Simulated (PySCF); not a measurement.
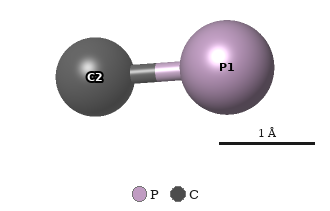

Fig. 1: The structure (ball-and-stick view, seen at a tilt; atoms are numbered from 1 in the order of the input). Bond lengths as drawn: C–P 1.44 Å.

CP: single-point calculation

System: CP, multiplicity 2.
Method: UKS-lda,vwn/6-31g(3d), gradient (PySCF 2.14.0).

Some settings of this run were made unusual or wrong on purpose. Figures and captions count atoms from 1; the log counts them from 0 in places.

Input
```python
from pyscf import gto, dft

mol = gto.M(
    atom='P 0 0 0; C 0 0 1.437',
    basis='6-31g(3d)',
    charge=0,
    spin=1,
    verbose=4,
)
mf = dft.UKS(mol, xc='lda,vwn')
mf.kernel()
g = mf.nuc_grad_method()
g.grid_response = True
g.kernel()
mf.dip_moment()
print('orbital energies (hartree):', [e[max(0, n-3):n+3].round(4) for e, n in zip(mf.mo_energy, mol.nelec)])
```

Run as:
```bash
python input.py
```

What the program printed
```
PySCF version 2.14.0

[INPUT] verbose = 4
[INPUT] num. atoms = 2
[INPUT] num. electrons = 21
[INPUT] charge = 0
[INPUT] spin (= nelec alpha-beta = 2S) = 1
[INPUT] symmetry False subgroup None
[INPUT] Mole.unit = angstrom
[INPUT] Symbol           X                Y                Z      unit          X                Y                Z       unit  Magmom
[INPUT]  1 P      0.000000000000   0.000000000000   0.000000000000 AA    0.000000000000   0.000000000000   0.000000000000 Bohr   0.0
[INPUT]  2 C      0.000000000000   0.000000000000   1.437000000000 AA    0.000000000000   0.000000000000   2.715536441000 Bohr   0.0

nuclear repulsion = 33.1426228133612
number of shells = 18
number of NR pGTOs = 98
number of NR cGTOs = 52
basis = 6-31g(3d)
ecp = {}

******** <class 'pyscf.dft.uks.UKS'> ********
method = UKS
initial guess = minao
damping factor = 0
level_shift factor = 0
DIIS = <class 'pyscf.scf.diis.CDIIS'>
diis_start_cycle = 1
diis_space = 8
diis_damp = 0
SCF conv_tol = 1e-09
SCF conv_tol_grad = None
SCF max_cycles = 50
direct_scf = True
direct_scf_tol = 1e-13
number electrons alpha = 11  beta = 10
XC library pyscf.dft.libxc version 7.0.0
    S. Lehtola, C. Steigemann, M. J.T. Oliveira, and M. A.L. Marques.,  SoftwareX 7, 1–5 (2018)
XC functionals = lda,vwn
    P. A. M. Dirac.,  Math. Proc. Cambridge Philos. Soc. 26, 376 (1930)
    F. Bloch.,  Z. Phys. 57, 545 (1929)
    S. H. Vosko, L. Wilk, and M. Nusair.,  Can. J. Phys. 58, 1200 (1980)
radial grids:
    Treutler-Ahlrichs [JCP 102, 346 (1995); DOI:10.1063/1.469408] (M4) radial grids

becke partition: Becke, JCP 88, 2547 (1988); DOI:10.1063/1.454033
pruning grids: <function nwchem_prune>
grids dens level: 3
symmetrized grids: False
atomic radii adjust function: <function treutler_atomic_radii_adjust>
small_rho_cutoff = 0
Set gradient conv threshold to 3.16228e-05
tot grids = 33304
init E= -377.926717809807
  alpha nocc = 11  HOMO = -0.284330176865544  LUMO = -0.100478790099252
  beta  nocc = 10  HOMO = -0.332855742023981  LUMO = -0.284330176865544

WARN: HOMO -0.284330176865544 >= LUMO -0.284330176865544

cycle= 1 E= -377.57486060788  delta_E= 0.352  |g|= 0.333  |ddm|= 1.44
  alpha nocc = 11  HOMO = -0.178190962353629  LUMO = -0.0162725456427195
  beta  nocc = 10  HOMO = -0.231402141234761  LUMO = -0.118245903668779
  HOMO = -0.178190962354  LUMO = -0.118245903669  gap/eV = 1.63119
cycle= 2 E= -376.984647226408  delta_E= 0.59  |g|= 0.938  |ddm|= 1.04
  alpha nocc = 11  HOMO = -0.278965623242064  LUMO = -0.0606919829437725
  beta  nocc = 10  HOMO = -0.264822256738196  LUMO = -0.223471551454451
  HOMO = -0.264822256738  LUMO = -0.223471551454  gap/eV = 1.12521
cycle= 3 E= -377.605384346341  delta_E= -0.621  |g|= 0.231  |ddm|= 0.979
  alpha nocc = 11  HOMO = -0.282470631686388  LUMO = -0.0708944700257151
  beta  nocc = 10  HOMO = -0.279003897505542  LUMO = -0.219203732677393
  HOMO = -0.279003897506  LUMO = -0.219203732677  gap/eV = 1.62725
cycle= 4 E= -377.640854657456  delta_E= -0.0355  |g|= 0.0226  |ddm|= 0.206
  alpha nocc = 11  HOMO = -0.282669265529174  LUMO = -0.0697270427082588
  beta  nocc = 10  HOMO = -0.274411071908833  LUMO = -0.213799003643708
  HOMO = -0.274411071909  LUMO = -0.213799003644  gap/eV = 1.64934
cycle= 5 E= -377.641289648372  delta_E= -0.000435  |g|= 0.00546  |ddm|= 0.0353
  alpha nocc = 11  HOMO = -0.282928254820392  LUMO = -0.0693057387821484
  beta  nocc = 10  HOMO = -0.274412742808743  LUMO = -0.213220851453458
  HOMO = -0.274412742809  LUMO = -0.213220851453  gap/eV = 1.66512
cycle= 6 E= -377.641322269901  delta_E= -3.26e-05  |g|= 0.00206  |ddm|= 0.00922
  alpha nocc = 11  HOMO = -0.283430182649153  LUMO = -0.0693440855864784
  beta  nocc = 10  HOMO = -0.27451013420591  LUMO = -0.21308572417678
  HOMO = -0.274510134206  LUMO = -0.213085724177  gap/eV = 1.67144
cycle= 7 E= -377.641330870918  delta_E= -8.6e-06  |g|= 0.000472  |ddm|= 0.00648
  alpha nocc = 11  HOMO = -0.283343563852864  LUMO = -0.0691298232465342
  beta  nocc = 10  HOMO = -0.274306390521436  LUMO = -0.212777104923897
  HOMO = -0.274306390521  LUMO = -0.212777104924  gap/eV = 1.67430
cycle= 8 E= -377.641331523986  delta_E= -6.53e-07  |g|= 0.000115  |ddm|= 0.00238
  alpha nocc = 11  HOMO = -0.283394233601667  LUMO = -0.0691612400729703
  beta  nocc = 10  HOMO = -0.274341392251312  LUMO = -0.212817177532072
  HOMO = -0.274341392251  LUMO = -0.212817177532  gap/eV = 1.67416
cycle= 9 E= -377.641331535675  delta_E= -1.17e-08  |g|= 1.24e-05  |ddm|= 0.000271
  alpha nocc = 11  HOMO = -0.283390597546978  LUMO = -0.0691596725429209
  beta  nocc = 10  HOMO = -0.274341520581658  LUMO = -0.21281609071029
  HOMO = -0.274341520582  LUMO = -0.21281609071  gap/eV = 1.67419
cycle= 10 E= -377.641331535767  delta_E= -9.13e-11  |g|= 6.31e-06  |ddm|= 2.85e-05
  alpha nocc = 11  HOMO = -0.283389020264615  LUMO = -0.0691593933359774
  beta  nocc = 10  HOMO = -0.274340948551027  LUMO = -0.212813881435524
  HOMO = -0.274340948551  LUMO = -0.212813881436  gap/eV = 1.67424
```

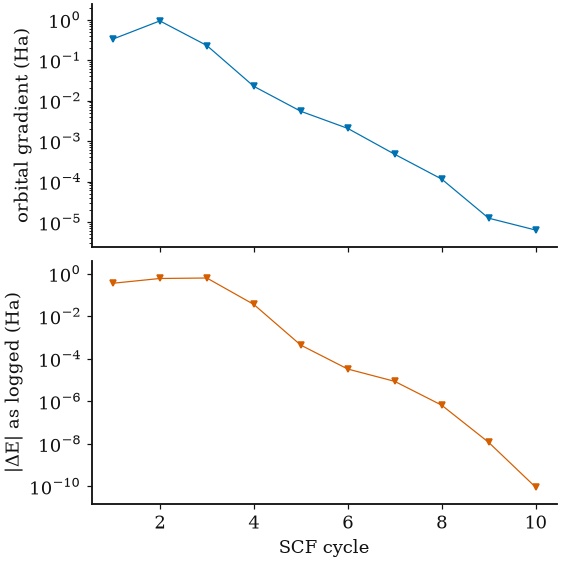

Fig. 2: Convergence of the self-consistent field: orbital gradient and size of the energy change against the SCF cycle. The residual comes down, with one marked jump up, by a factor of about 3, at step 2.

```
Extra cycle  E= -377.641331535333  delta_E= 4.34e-10  |g|= 2.69e-05  |ddm|= 2.78e-05
converged SCF energy = -377.641331535333  <S^2> = 0.76589977  2S+1 = 2.0158371

******** <class 'pyscf.grad.uks.Gradients'> for <class 'pyscf.dft.uks.UKS'> ********
unit = Eh/Bohr
grid_response = True
--------------- UKS gradients ---------------
         x                y                z
0 P    -0.0000000000     0.0000000000     0.1750550274
1 C     0.0000000000    -0.0000000000    -0.1750550274
----------------------------------------------
Dipole moment(X, Y, Z, Debye): -0.00000, -0.00000, -0.96368
orbital energies (hartree): [array([-0.2882, -0.2882, -0.2834, -0.0863, -0.0863,  0.0544]), array([-0.3726, -0.2743, -0.2743, -0.2128, -0.0692, -0.0692])]
```

What the run reported

| quantity | value |
| --- | --- |
| outcome | converged |
| SCF energy | −377.641332 hartree |
| ⟨S²⟩ | 0.766 |
| dipole moment | 0.96 D |
| hardware | 1 CPU thread, shared host |
| wall time | 2.7 s |

Diagnosis

Some settings of this run were drawn to be unusual or wrong. It converged; results that depend on the unusual settings are not reference values.
